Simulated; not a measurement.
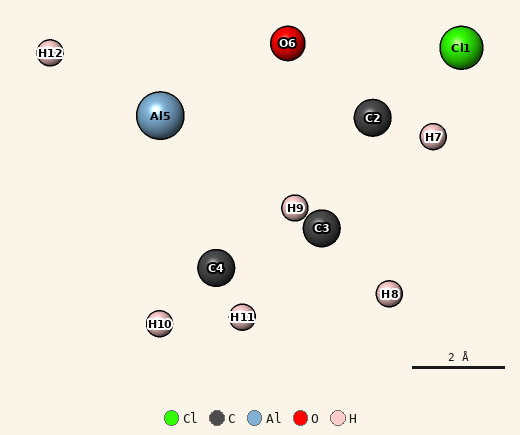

The input geometry (ball-and-stick view, seen at a tilt; atoms are numbered from 1 in the order of the input). Sticks are drawn by distance; a stretched bond gets none, so the picture shows separate pieces.

# Single-point calculation, with input and output: C3H6AlClO

C3H6AlClO, computed with RKS LC-wPBE/def2-mTZVPP.

Some settings of this run were made unusual or wrong on purpose. The geometry comes from this level: PBE0-D4/def2-TZVP. Figures and captions count atoms from 1; the log counts them from 0 in places.

**The program's output**
```
Functional definition: LC-wPBE
  name "LC-wPBE"
  cite "Vydrov & Scuseria, J. Chem. Phys. 125, 234109 (2006) doi:10.1063/1.2409292"
  cite "Heyd & Scuseria, J. Chem. Phys. 120, 7274 (2004) doi:10.1063/1.1668634"
  cite "Ernzerhof & Perdew, J. Chem. Phys. 109, 3313 (1998) doi:10.1063/1.476928"
  cite "Perdew, Burke & Ernzerhof, Phys. Rev. Lett. 77, 3865 (1996) doi:10.1103/PhysRevLett.77.3865"
  parent pbe
  parameter omega = 0.4/bohr
  exchange = pbe_x_sr(omega) + exact_x_lr(omega)
  correlation = pbe_c
1544 factors; their error is unknown
511 factors; integrals over basis functions are off by at most 4.0e-5 eV
mean field evaluation 1: about -24288.7557 eV, gradient 9.3e1 eV
mean field evaluation 2: about -23769.2337 eV, gradient 2.8e2 eV
mean field evaluation 4: about -24286.9894 eV, gradient 8.2e1 eV
mean field evaluation 8: about -24319.2847 eV, gradient 3.6e0 eV
mean field evaluation 16: about -24319.3806 eV, gradient 2.6e-5 eV
mean field evaluation 32: about -24318.8908 eV, gradient 7.1e0 eV
mean field -24319.38056454 eV, -893.7207514787 hartree, gradient 1.6e-5 eV, S^2 0.000000; 4 other end points of the search recorded, 0 dependent functions left out
the calculation of the forces begins
reference -24319.38056455 eV, -893.7207514790 hartree; 31, 31 occupied and 129, 129 virtual orbitals, 1544 factors
Total energy: -24319.38056455 eV, -893.7207514790 hartree
Atom 0 at    -3.974470    -1.222053     3.455739 Å, force     0.730914     0.443222    -1.356401 eV/Å
Atom 1 at    -2.277762    -0.272860     0.652095 Å, force    -2.454667    -0.570081    -1.544191 eV/Å
Atom 2 at     0.242708    -1.702357     0.542963 Å, force     0.589972    -3.159672     2.401688 eV/Å
Atom 3 at     2.097551    -0.346232    -1.243217 Å, force     2.645387    -1.461961    -2.599057 eV/Å
Atom 4 at     0.977274     3.107112    -0.594168 Å, force    -0.648576     1.381003     0.309958 eV/Å
Atom 5 at    -1.929777     2.312008     0.642813 Å, force     0.819790    -0.908753    -0.565861 eV/Å
Atom 6 at    -3.540446    -0.829188    -0.888362 Å, force     2.231787     1.210053     2.921287 eV/Å
Atom 7 at    -0.110028    -3.670262     0.022893 Å, force     0.746082     3.528123     1.206643 eV/Å
Atom 8 at     1.018519    -1.716463     2.459191 Å, force    -1.456506    -0.230512    -3.579670 eV/Å
Atom 9 at     4.056222    -0.839380    -0.836122 Å, force    -3.606782     0.736079    -1.000515 eV/Å
Atom 10 at     1.749862    -0.859847    -3.220442 Å, force     0.886811     0.816809     3.614399 eV/Å
Atom 11 at     1.836048     5.935212    -0.929323 Å, force    -0.484212    -1.784311     0.191721 eV/Å
Dipole moment:     1.957946     0.450580    -1.868225 e Å
```

This output came from the following input.

**Input file**
```yaml
crystal:
  periodic: [false, false, false]
  atoms:
    - {symbol: Cl, position_ang: [-3.974470, -1.222053, 3.455739]}
    - {symbol: C, position_ang: [-2.277762, -0.272860, 0.652095]}
    - {symbol: C, position_ang: [0.242708, -1.702357, 0.542963]}
    - {symbol: C, position_ang: [2.097551, -0.346232, -1.243217]}
    - {symbol: Al, position_ang: [0.977274, 3.107112, -0.594168]}
    - {symbol: O, position_ang: [-1.929777, 2.312008, 0.642813]}
    - {symbol: H, position_ang: [-3.540446, -0.829188, -0.888362]}
    - {symbol: H, position_ang: [-0.110028, -3.670262, 0.022893]}
    - {symbol: H, position_ang: [1.018519, -1.716463, 2.459191]}
    - {symbol: H, position_ang: [4.056222, -0.839380, -0.836122]}
    - {symbol: H, position_ang: [1.749862, -0.859847, -3.220442]}
    - {symbol: H, position_ang: [1.836048, 5.935212, -0.929323]}
basis:
  gaussian: {orbitals: def2-mTZVPP}
hamiltonian: {xc: {name: LC-wPBE}}
output: {forces: true}
```

Command:
```bash
dft run in.yaml --threads 4 --pin off --events-out ev --progress --plain --max-ram 10444MiB
```

**What the run reported**

```tsv
quantity	value
outcome	converged
total energy	−24319.3806 eV
SCF solution under orbital rotations	stable
largest force (length of the vector)	4.012 eV/Å
dipole moment	13.18 D
hardware	4 threads of Intel Xeon, 15 GiB of memory available, shared host
wall time	3.3 s (CPU time 12 s)
peak memory	0.65 GiB
```

**Diagnosis**

A setting was made wrong on purpose: the coordinates are scaled as if typed in the wrong unit. The program still converged, but the numbers can't be taken as results for the intended system.
